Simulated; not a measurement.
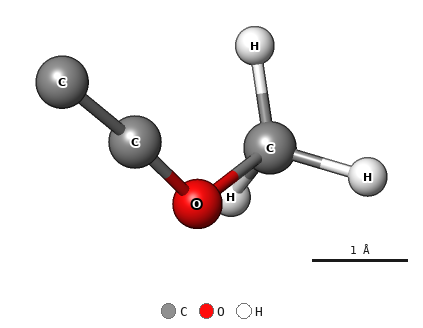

Figure 1. The structure (ball-and-stick view, seen at a tilt). Bond lengths as drawn: C–C 1.36 Å, C–H 1.09 Å and C–O 1.20 to 1.51 Å.

# Single-point calculation, with input and output: C$_{3}$H$_{3}$O (charge +1)

The run: single-point calculation of C$_{3}$H$_{3}$O, charge +1, SMILES [C+]#COC. Method and program: RKS PBE-D4/def2-TZVPP.

The geometry is a minimum found at another level. The geometry comes from this level: PBE0-D4/def2-TZVP.

## Log
```
Functional definition: PBE
  name "PBE"
  cite "Perdew, Burke & Ernzerhof, Phys. Rev. Lett. 77, 3865 (1996) doi:10.1103/PhysRevLett.77.3865"
  parent pbe
  parameter kappa = 0.804
  parameter beta = 0.06672455060314922
  exchange = pbe_x(kappa = kappa, mu = beta*pi^2/3)
  correlation = pbe_c(beta = beta)
868 factors; their error is unknown
mean field evaluation 1: about -5159.4975 eV, gradient 1.1e2 eV
mean field evaluation 2: about -4957.6869 eV, gradient 2.7e2 eV
mean field evaluation 4: about -5178.8641 eV, gradient 6.6e1 eV
mean field evaluation 8: about -5186.9084 eV, gradient 1.1e0 eV
mean field evaluation 16: about -5186.8944 eV, gradient 2.6e-2 eV
mean field evaluation 32: about -5185.5923 eV, gradient 2.4e-1 eV
mean field -5186.89434712 eV, -190.6148514532 hartree, gradient 7.3e-5 eV, S^2 0.000000; 2 other end points of the search recorded, 0 dependent functions left out
reference -5186.89438232 eV, -190.6148527468 hartree; 14, 14 occupied and 152, 152 virtual orbitals, 868 factors
Total energy: -5186.97231198 eV, -190.6177166091 hartree
```

The run was set up as follows.

## The input
```yaml
crystal:
  periodic: [false, false, false]
  atoms:
    - {symbol: C, position_ang: [1.046474, -2.140833, 1.329252]}
    - {symbol: C, position_ang: [0.548912, -1.285306, 0.401917]}
    - {symbol: O, position_ang: [0.125178, -0.605919, -0.494825]}
    - {symbol: C, position_ang: [-0.357780, 0.808152, -0.312879]}
    - {symbol: H, position_ang: [0.277181, 1.380758, -0.988938]}
    - {symbol: H, position_ang: [-0.253386, 1.071297, 0.736594]}
    - {symbol: H, position_ang: [-1.386579, 0.771841, -0.671121]}
basis:
  gaussian: {orbitals: def2-TZVPP}
total_charge: 1
hamiltonian: {xc: pbe, dispersion: d4}
```

Run as:
```bash
dft run in.yaml --threads 2 --pin off --events-out ev --progress --plain --max-ram 4352MiB
```

## Results in brief

```tsv
quantity	value
outcome	converged
total energy	−5186.9723 eV
mean-field energy	−5186.8944 eV
dispersion energy	−0.0779 eV
SCF solution under orbital rotations	stable
hardware	2 threads of Arm Neoverse V1, 23 GiB of memory available, shared host
wall time	2.6 s (CPU time 4.9 s)
peak memory	0.25 GiB
```
